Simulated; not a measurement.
# Mg_i (void) (0) in a 54-atom cell of AlN (F-43m)

Aim: the structure, spin and electronic states of Mg_i (void) in AlN (F-43m) with charge 0. The model is a cell of 54 host atoms with 1 Mg put in.

Program: an electronic-structure code. Level of theory: plane-wave PAW DFT, r2SCAN; relaxation and single points of a defect supercell. Results are calculated unless marked as measured.

## Step 1: The starting structure

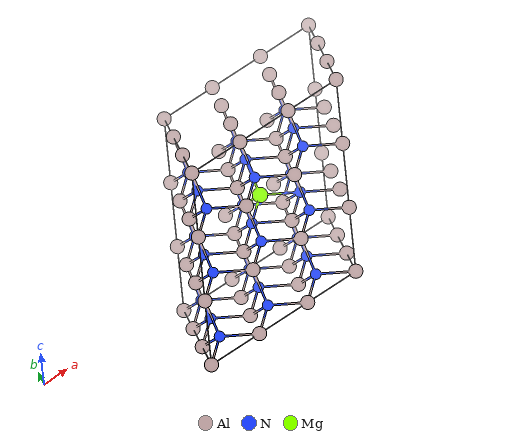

The starting structure, seen slightly off an axis (aluminium light grey, nitrogen blue, magnesium green). Bonds to atoms that aren't drawn are left out. Some periodic images of atoms are drawn too.

The cell holds 55 atoms: 27 Al, 27 N and 1 Mg. Its edges and angles: a = 9.269 Å, b = 9.269 Å, c = 9.269 Å, α = 60.0°, β = 60.0°, γ = 60.0°. It derives from AlN (space group F-43m). Nearest the centre at fractional (0.167, 0.833, 0.833): Mg55 at 0.00 Å, N18 at 1.89 Å, N36 at 1.89 Å, N14 at 1.89 Å, N6 at 1.89 Å, Al35 at 2.18 Å, Al31 at 2.18 Å, Al23 at 2.18 Å.

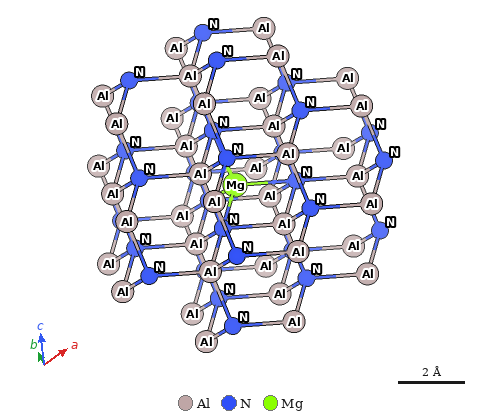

The atoms within 5 Å of the centre.

Coordinates:

```xyz
55
Lattice="0.0000 6.5542 6.5542 6.5542 0.0000 6.5542 6.5542 6.5542 0.0000" Properties=species:S:1:pos:R:3 pbc="T T T"
Al    0.0000    0.0000    0.0000
N     1.0924    1.0924    1.0924
Al    2.1847    2.1847    0.0000
N     3.2771    3.2771    1.0924
Al    4.3695    4.3695    0.0000
N     5.4618    5.4618    1.0924
Al    2.1847    0.0000    2.1847
N     3.2771    1.0924    3.2771
Al    4.3695    2.1847    2.1847
N     5.4618    3.2771    3.2771
Al    6.5542    4.3695    2.1847
N     7.6466    5.4618    3.2771
Al    4.3695    0.0000    4.3695
N     5.4618    1.0924    5.4618
Al    6.5542    2.1847    4.3695
N     7.6466    3.2771    5.4618
Al    8.7389    4.3695    4.3695
N     9.8313    5.4618    5.4618
Al    0.0000    2.1847    2.1847
N     1.0924    3.2771    3.2771
Al    2.1847    4.3695    2.1847
N     3.2771    5.4618    3.2771
Al    4.3695    6.5542    2.1847
N     5.4618    7.6466    3.2771
Al    2.1847    2.1847    4.3695
N     3.2771    3.2771    5.4618
Al    4.3695    4.3695    4.3695
N     5.4618    5.4618    5.4618
Al    6.5542    6.5542    4.3695
N     7.6466    7.6466    5.4618
Al    4.3695    2.1847    6.5542
N     5.4618    3.2771    7.6466
Al    6.5542    4.3695    6.5542
N     7.6466    5.4618    7.6466
Al    8.7389    6.5542    6.5542
N     9.8313    7.6466    7.6466
Al    0.0000    4.3695    4.3695
N     1.0924    5.4618    5.4618
Al    2.1847    6.5542    4.3695
N     3.2771    7.6466    5.4618
Al    4.3695    8.7389    4.3695
N     5.4618    9.8313    5.4618
Al    2.1847    4.3695    6.5542
N     3.2771    5.4618    7.6466
Al    4.3695    6.5542    6.5542
N     5.4618    7.6466    7.6466
Al    6.5542    8.7389    6.5542
N     7.6466    9.8313    7.6466
Al    4.3695    4.3695    8.7389
N     5.4618    5.4618    9.8313
Al    6.5542    6.5542    8.7389
N     7.6466    7.6466    9.8313
Al    8.7389    8.7389    8.7389
N     9.8313    9.8313    9.8313
Mg   10.9236    6.5542    6.5542
```

Known beforehand: the electronic dielectric constant, 4.64, and the static one, 8.51, computed on the host (DFPT, PBEsol, on the r2SCAN cell), and a cell off the functional's own equilibrium shifts the ionic part.

The cell's shortest repeat is 9.3 Å.

## Step 2: Geometry, r2SCAN

Random displacements of about 0.05 Å break the site symmetry at the start, so that the relaxation can reach a distorted minimum if there is one. Forces are taken at one point at (¼, ¼, ¼).

q0.relax/input.yaml reads:

```yaml
crystal:
  lattice:
    - [0.0, 2.18472995, 2.18472995]
    - [2.18472995, 0.0, 2.18472995]
    - [2.18472995, 2.18472995, 0.0]
  atoms:
    - { symbol: Al, position: [0.0, 0.0, 0.0] }
    - { symbol: "N", position: [0.25, 0.25, 0.25] }
  supercell: [3, 3, 3]
  defects:
    - { interstitial: { symbol: Mg, position: [0.166667, 0.833333, 0.833333] } }
basis:
  ecutwfc: 500
  xc_grid: 2
hamiltonian:
  xc: r2scan
  pseudopotentials: { kind: paw, paw: { folder: soft_1 } }
kpoints:
  mp_grid: { grid: [1, 1, 1], shift: [0.25, 0.25, 0.25] }
scf:
  occupations: { method: fixed }
  max_iter: 60
output:
  forces: true
  charged_corrections: { epsilon: 4.64, static_epsilon: 8.51 }
relax:
  f_tol: 0.02
  max_steps: 80
  random_displacement: { amplitude: 0.05, seed: 1285 }
checkpoint:
  write: "../q0.relax.run"
  compress: false
  write_wavefunctions: true
  write_every: 100000
```

Command:

```bash
$ dft run input.yaml --threads 4 --pin off --max-ram 7536MiB --backend cpu --events-out ev --progress --plain --runs-dir out
```

Numbers of over 12 decimals in the logs are rounded to 6 here.

The program printed:

```text
[... repeated set-up lines and file paths are left out, and long positions are rounded to six places ...]
Engine: dft, aarch64-unknown-linux-gnu
Pseudopotentials: kind: paw
Pseudopotential: Al, paw, valence charge 3, recommended cutoff 500 eV (meta_gga), soft_1/Al.paw
Pseudopotential: N, paw, valence charge 5, recommended cutoff 500 eV (meta_gga), soft_1/N.paw
Pseudopotential: Mg, paw, valence charge 10, recommended cutoff 500 eV (meta_gga), soft_1/Mg.paw
Functional definition: r2SCAN
  parameter k0 = 0.174
  parameter k1 = 0.065
  parameter a1 = 4.9479
  exchange = r2scan_x(k0 = k0, k1 = k1, a1 = a1)
  correlation = r2scan_c
Crystal: 55 atoms, lattice volume = 563.102 Å³
Basis set: ecut = 500 eV, 14331 PW (Γ), exchange–correlation on 144×144×144 points (8 copies of the dense FFT grid, shifted against one another)
Bands: 168, of which v1, the nominal top of the filled ones, is band 113 counted from 1 (112 counted from 0)
Symmetry: 1 space group operations
k-points: 1
Non-local potential: Al, projectors of the file, l = 0: 2, l = 1: 2, l = 2: 1
Non-local potential: N, projectors of the file, l = 0: 2, l = 1: 2, l = 2: 1
Non-local potential: Mg, projectors of the file, l = 0: 3, l = 1: 2, l = 2: 1
PAW form: soft (Blöchl's): semilocal exchange-correlation on the pseudo side does not see the compensation charge
PAW frozen core: Al, regenerated for the run's functional (the file was generated under x = pbe(κ = 0.804, μ = 0.219515), c = pbe(β = 0.066725))
PAW frozen core: N, regenerated for the run's functional (the file was generated under x = pbe(κ = 0.804, μ = 0.219515), c = pbe(β = 0.066725))
PAW frozen core: Mg, regenerated for the run's functional (the file was generated under x = pbe(κ = 0.804, μ = 0.219515), c = pbe(β = 0.066725))
PAW one-centre angular grid: Al, 302 points (default); XC on 160 Gauss nodes
PAW one-centre angular grid: N, 302 points (default); XC on 160 Gauss nodes
PAW one-centre angular grid: Mg, 302 points (default); XC on 224 Gauss nodes
Initial density: superposition of atomic densities (chi_scale 0.1, normalization cell, long waves kept (reshape's long-wave potential 0.31 eV rms))
Initial wavefunctions: pseudopotential atomic-orbital guess
Functional: x = r2scan, c = r2scan; τ floored in thin density (d = 2e-4 eV/Å³)
SCF iter   1: F=—  HF=-27007.841690 eV  |F-HF|=—  |Δ(HF+E_count)|=         —  Δρ=1.34e-1  dr2=1.32e2  dr2_τ=1.47e1  ethr=3.10e-3  ⟨swp⟩=5.0  Hψ=575  notcnv=0  defer=52
preconditioner: auto → Resta (q_TF=auto, 2.343 Å⁻¹)  ε∞=3.3  [insulator: Δε(μ)=0.386 eV  Ē_g=15.223 eV  n_scr=112 (ndim 8)  ℏωp=23.1 eV  f_vac=0.000  ε∞_Penn≈3.3]
SCF iter   2: F=—  HF=-26976.323575 eV  |F-HF|=—  |Δ(HF+E_count)|=    3.15e1  Δρ=4.92e-2  dr2=1.30e1  dr2_τ=2.71e0  ethr=3.10e-3  ⟨swp⟩=4.0  Hψ=381  notcnv=0  defer=52
SCF iter   3: F=—  HF=-26978.404236 eV  |F-HF|=—  |Δ(HF+E_count)|=    2.08e0  Δρ=2.73e-2  dr2=5.09e0  dr2_τ=1.72e-1  ethr=3.10e-3  ⟨swp⟩=3.0  Hψ=212  notcnv=0  defer=53
SCF iter   4: F=—  HF=-26978.405990 eV  |F-HF|=—  |Δ(HF+E_count)|=   1.75e-3  Δρ=1.37e-2  dr2=1.90e0  dr2_τ=6.23e-2  ethr=2.25e-3  ⟨swp⟩=2.0  Hψ=178  notcnv=0  defer=53
SCF iter   5: F=—  HF=-26978.358179 eV  |F-HF|=—  |Δ(HF+E_count)|=   4.78e-2  Δρ=4.33e-3  dr2=1.93e-1  dr2_τ=4.28e-3  ethr=8.39e-4  ⟨swp⟩=2.0  Hψ=125  notcnv=0  defer=53
SCF iter   6: F=—  HF=-26978.351163 eV  |F-HF|=—  |Δ(HF+E_count)|=   7.02e-3  Δρ=1.43e-3  dr2=1.35e-2  dr2_τ=8.51e-4  ethr=8.55e-5  ⟨swp⟩=2.0  Hψ=203  notcnv=0  defer=53
SCF iter   7: F=—  HF=-26978.354774 eV  |F-HF|=—  |Δ(HF+E_count)|=   3.61e-3  Δρ=7.38e-4  dr2=4.61e-3  dr2_τ=3.01e-4  ethr=5.98e-6  ⟨swp⟩=2.0  Hψ=233  notcnv=0  defer=53
SCF iter   8: F=—  HF=-26978.354670 eV  |F-HF|=—  |Δ(HF+E_count)|=   1.05e-4  Δρ=1.78e-4  dr2=2.83e-4  dr2_τ=1.33e-5  ethr=2.04e-6  ⟨swp⟩=2.0  Hψ=279  notcnv=0  defer=53
SCF iter   9: F=—  HF=-26978.354730 eV  |F-HF|=—  |Δ(HF+E_count)|=   6.00e-5  Δρ=4.82e-5  dr2=1.59e-5  dr2_τ=1.01e-6  ethr=1.25e-7  ⟨swp⟩=2.0  Hψ=232  notcnv=0  defer=53
SCF iter  10: F=-26978.354732 eV  HF=-26978.354736 eV  |F-HF|=3.15e-6  |Δ(HF+E_count)|=   5.94e-6  Δρ=2.83e-5  dr2=7.39e-6  dr2_τ=3.69e-7  ethr=4.42e-9  ⟨swp⟩=4.0  Hψ=507  notcnv=0
SCF 1 converged in 10 iterations: F = -26978.354732 eV  dr2 = 7.39e-6
  greatest PAW one-centre occupation: 1.000 electrons in one spin orbital (limit 2), on the Mg atom at site 54 (counted from 0), in its partial waves of l = 0
relax step   1: F+E_penalty+E_count = -26978.35473240 eV  Δ(F+E_penalty+E_count) = +0.000e0 eV  max|allowed force component| = 5.964e0 eV/Å  Δτ_max = 0.0000 Å  (10 SCF iters, dr2 threshold 1.00e-5 eV, accepted)
[... the SCF cycles and remarks between the steps are left out from here to the last step ...]
relax step   2: F+E_penalty+E_count = -26981.60244258 eV  Δ(F+E_penalty+E_count) = -3.248e0 eV  max|allowed force component| = 2.936e0 eV/Å  Δτ_max = 0.1154 Å  (7 SCF iters, dr2 threshold 1.00e-4 eV, accepted)
relax step   3: F+E_penalty+E_count = -26982.37630790 eV  Δ(F+E_penalty+E_count) = -7.739e-1 eV  max|allowed force component| = 1.609e0 eV/Å  Δτ_max = 0.1671 Å  (7 SCF iters, dr2 threshold 1.00e-4 eV, accepted)
relax step   4: F+E_penalty+E_count = -26982.85899813 eV  Δ(F+E_penalty+E_count) = -4.827e-1 eV  max|allowed force component| = 3.760e-1 eV/Å  Δτ_max = 0.1010 Å  (6 SCF iters, dr2 threshold 1.00e-4 eV, accepted)
relax step   5: F+E_penalty+E_count = -26982.91267524 eV  Δ(F+E_penalty+E_count) = -5.368e-2 eV  max|allowed force component| = 2.165e-1 eV/Å  Δτ_max = 0.0309 Å  (5 SCF iters, dr2 threshold 8.84e-6 eV, accepted)
relax step   6: F+E_penalty+E_count = -26982.92714728 eV  Δ(F+E_penalty+E_count) = -1.447e-2 eV  max|allowed force component| = 1.035e-1 eV/Å  Δτ_max = 0.0225 Å  (5 SCF iters, dr2 threshold 2.93e-6 eV, accepted)
relax step   7: F+E_penalty+E_count = -26982.93272342 eV  Δ(F+E_penalty+E_count) = -5.576e-3 eV  max|allowed force component| = 8.002e-2 eV/Å  Δτ_max = 0.0102 Å  (5 SCF iters, dr2 threshold 2.45e-6 eV, accepted)
relax step   8: F+E_penalty+E_count = -26982.93455166 eV  Δ(F+E_penalty+E_count) = -1.828e-3 eV  max|allowed force component| = 3.343e-2 eV/Å  Δτ_max = 0.0078 Å  (5 SCF iters, dr2 threshold 1.46e-6 eV, accepted)
SCF iter   1: F=—  HF=-26982.934942 eV  |F-HF|=—  |Δ(HF+E_count)|=         —  Δρ=1.73e-4  dr2=2.56e-4  dr2_τ=3.30e-4  ethr=1.36e-6  ⟨swp⟩=4.0  Hψ=319  notcnv=0  defer=53
SCF iter   2: F=—  HF=-26982.934905 eV  |F-HF|=—  |Δ(HF+E_count)|=   3.67e-5  Δρ=7.67e-5  dr2=3.85e-5  dr2_τ=1.84e-6  ethr=1.13e-7  ⟨swp⟩=2.0  Hψ=286  notcnv=0  defer=51
SCF iter   3: F=—  HF=-26982.934662 eV  |F-HF|=—  |Δ(HF+E_count)|=   2.43e-4  Δρ=2.74e-5  dr2=3.74e-6  dr2_τ=5.35e-7  ethr=1.70e-8  ⟨swp⟩=2.0  Hψ=198  notcnv=0  defer=51
SCF iter   4: F=—  HF=-26982.934662 eV  |F-HF|=—  |Δ(HF+E_count)|=   4.80e-8  Δρ=8.11e-6  dr2=3.69e-7  dr2_τ=2.81e-8  ethr=1.65e-9  ⟨swp⟩=2.0  Hψ=213  notcnv=0  defer=51
SCF iter   5: F=-26982.934662 eV  HF=-26982.934662 eV  |F-HF|=2.30e-8  |Δ(HF+E_count)|=   7.62e-8  Δρ=2.93e-6  dr2=4.65e-8  dr2_τ=8.10e-9  ethr=4.42e-11  ⟨swp⟩=4.0  Hψ=507  notcnv=0
SCF 9 converged in 5 iterations: F = -26982.934662 eV  dr2 = 4.65e-8
relax step   9: F+E_penalty+E_count = -26982.93466247 eV  Δ(F+E_penalty+E_count) = -1.108e-4 eV  max|allowed force component| = 1.588e-2 eV/Å  Δτ_max = 0.0016 Å  (5 SCF iters, accepted)
NSCF: frozen V_eff on 1 k-points
the band table was solved once a step of the walk had ended and its energy, with any forces and stress, was formed, with the checks that follow a solve (992 applications of the Hamiltonian). They found nothing against the state; [...]
iter 1 solved again at ethr=2.07e-11 eV; its pass at ethr=3.10e-3 eV (dr2=4.67e-8 eV) is discarded
SCF iter   1: F=—  HF=-26982.934662 eV  |F-HF|=—  |Δ(HF+E_count)|=         —  Δρ=2.93e-6  dr2=4.65e-8  dr2_τ=8.10e-9  ethr=2.07e-11  ⟨swp⟩=1.0  Hψ=470  notcnv=0
SCF iter   2: F=-26982.934662 eV  HF=-26982.934662 eV  |F-HF|=1.56e-9  |Δ(HF+E_count)|=   4.63e-9  Δρ=9.77e-7  dr2=5.90e-9  dr2_τ=1.21e-9  ethr=2.06e-11  ⟨swp⟩=3.0  Hψ=394  notcnv=0
SCF 10 converged in 2 iterations: F = -26982.934662 eV  dr2 = 5.90e-9
NSCF: frozen V_eff on 1 k-points
the band table was solved once a step of the walk had ended and its energy, with any forces and stress, was formed, with the checks that follow a solve (653 applications of the Hamiltonian). They found nothing against the state; [...]
SCF converged after 2 iterations
Free energy (F): -26982.934662 eV
Harris-Foulkes:  -26982.934662 eV  (|F-HF|=1.56e-9)
Internal energy: -26982.934662 eV  (E = F + TS)
E sigma→0 (E₀):  -26982.934662 eV
Fermi energy:    11.123789 eV
--- Per-component energies (eV) ---
  E_band       = 41.267512
  E_kinetic    = 4362.232573
  E_local      = -7766.508508  (includes V_loc(G=0)·N_el)
  E_nonlocal   = 1374.340551
  E_hartree    = 2923.309705
  E_xc         = -2633.255416
  E_vxc        = -3230.218907  (∫ρ·V_xc dr)
  E_paw        = -16637.837481  (= ΣΔE_a)
  E_vpaw       = -717.559019  (= ΣTr[D̂ρ^β])
  E_aug_tail   = -0.000166  (compensation charges beyond the density's cutoff)
  E_vtau       = 172.361034  (kinetic-family band-sum trace: ∫τ·v_τ [+ j·A + Jᵃ·Aᵃ] dr)
  E_ewald      = -8602.768545
  E_core_change = -2.447376  (= ΣΔE_core)
  E_smearing   = -0.000000  (= −TS)
  E_closure    = 0.000000  (closes the sum)
  Σ components = -26982.934662   (vs F -26982.934662, Δ=0.00e0)
--- Forces (eV/Å), atoms counted from 1 ---
  atom   1  Al     0.00472595     0.00274145     0.00049885
  atom   2  N     -0.00402208    -0.00395428    -0.00039261
  [... 2 atoms left out ...]
  atom   5  Al     0.00037085    -0.00129475     0.00303395
  atom   6  N      0.00443053    -0.00629451     0.00577407
  [... 6 atoms left out ...]
  atom  13  Al     0.00874379    -0.00726469    -0.00169449
  atom  14  N      0.00011230    -0.00424022     0.00240510
  [... 3 atoms left out ...]
  atom  18  N      0.00260043     0.00213322     0.00126146
  [... 4 atoms left out ...]
  atom  23  Al     0.00159279    -0.00144638     0.00241551
  [... 7 atoms left out ...]
  atom  31  Al     0.00778986    -0.00867778     0.01048713
  [... 3 atoms left out ...]
  atom  35  Al     0.00044829    -0.00947464     0.01243853
  atom  36  N      0.00271473    -0.00249441     0.00173400
  [... 18 atoms left out ...]
  atom  55  Mg    -0.01590817     0.00088542    -0.01120550
  max |Σ_I F_I| component: 5.62e-3 eV/Å
--- Band table (eV) ---
  k-point 0: bands = ["-68.6467", "-33.8260", "-33.8236", "-33.7491", [... 160 left out ...] "18.7480", "18.7804", "18.8762", "19.0050"]
--- Relaxed structure (9 steps of the walk, 9 accepted, 0 SCFs on fresh bases) ---
  F+E_penalty+E_count = -26982.93466247 eV   max|allowed force component| = 1.588e-2 eV/Å
  atoms:
    - { symbol: Al, position: [-0.015964, 0.013585, 0.018747] }
    - { symbol: N, position: [0.084714, 0.086213, 0.085243] }
    [... 2 atoms left out ...]
    - { symbol: Al, position: [-0.016262, 0.013590, 0.651410] }
    - { symbol: N, position: [0.083003, 0.083909, 0.750671] }
    [... 6 atoms left out ...]
    - { symbol: Al, position: [0.003522, 0.645257, 0.009069] }
    - { symbol: N, position: [0.073122, 0.762808, 0.089812] }
    [... 3 atoms left out ...]
    - { symbol: N, position: [0.074157, 0.762871, 0.741789] }
    [... 4 atoms left out ...]
    - { symbol: Al, position: [0.351160, 0.013533, 0.651694] }
    [... 7 atoms left out ...]
    - { symbol: Al, position: [0.341977, 0.644637, 0.009666] }
    [... 3 atoms left out ...]
    - { symbol: Al, position: [0.341416, 0.645256, 0.671164] }
    - { symbol: N, position: [0.422160, 0.762775, 0.740778] }
    [... 18 atoms left out ...]
    - { symbol: Mg, position: [0.167310, 0.831421, 0.834980] }
```

The job ended after 63 s (4 threads of Arm Neoverse V2, shared host; peak memory 1.2 GiB; 4 min of CPU time).

Relaxation path:

```
step  energy less that of the first step (eV)  largest force component (eV/Å)
   1                                   0.0000                          5.9637
   2                                  -3.2477                          2.9360
   3                                  -4.0216                          1.6086
   4                                  -4.5043                          0.3760
   5                                  -4.5579                          0.2165
   6                                  -4.5724                          0.1035
   7                                  -4.5780                          0.0800
   8                                  -4.5798                          0.0334
   9                                  -4.5799                          0.0159
```

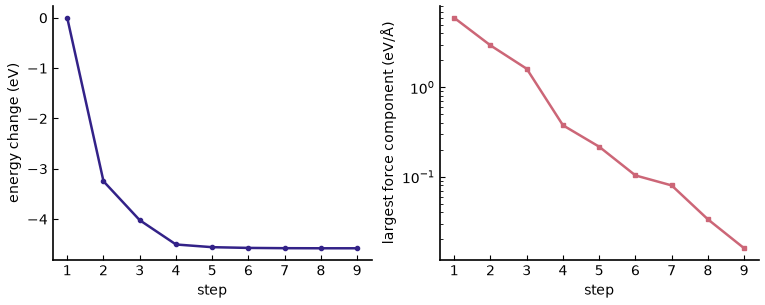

Energy and largest force along the relaxation.

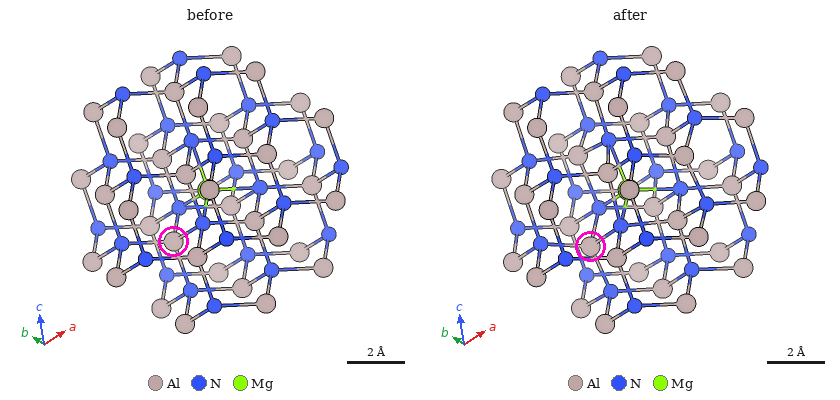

Before and after: the atoms that start within 5 Å of the centre. Al5, which moves most, is ringed if it is among them.

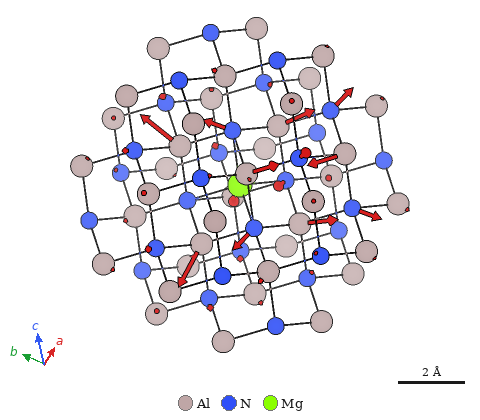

Displacements in the relaxation from the typed sites near the centre, exaggerated, the mean shift taken out; the longest in the cell stands for 0.21 Å.

The atoms that moved most (Å, from the sites as typed, ahead of the random displacement, the mean shift of all atoms taken out):

```
atom      dx      dy      dz  length
 Al5  -0.017  -0.207  -0.018   0.209
Al23  -0.016   0.018   0.205   0.207
 Al1   0.205   0.018  -0.016   0.207
Al25   0.099  -0.103   0.099   0.174
Al31  -0.088   0.119  -0.088   0.172
Al35  -0.117   0.082  -0.087   0.168
Al13  -0.087   0.082  -0.117   0.168
 N26  -0.026   0.121  -0.026   0.127
```

The largest force component ends at 0.0159 eV/Å, within the tolerance of 0.02 eV/Å. The energy fell by 4.58 eV, counted from the randomly displaced start.

Neighbours of Mg55 at the end:

```
atom  distance (Å)
  N6         1.911
 N14         1.933
 N36         1.933
 N18         1.934
Al31         2.292
Al13         2.296
Al35         2.296
 Al1         2.398
Al23         2.399
 Al5         2.406
```

(Continued in part 2 of 2.)

[Logs are printed without paths, hosts, clocks, repeated set-up lines and the standing remarks that a program may print on its own settings, such as how far it seeks lower states.]

[Hosts, paths, dates, database ids (printed as entryN), source tags and the programs' standing remarks are cut or masked in the printed files.]

[A defect's name tells the site on which it was built; relaxed atoms can leave that site.]

[For some hosts the program warned that the k-mesh of the response run may be too coarse for force constants and the static dielectric constant; such warnings are not shown here.]
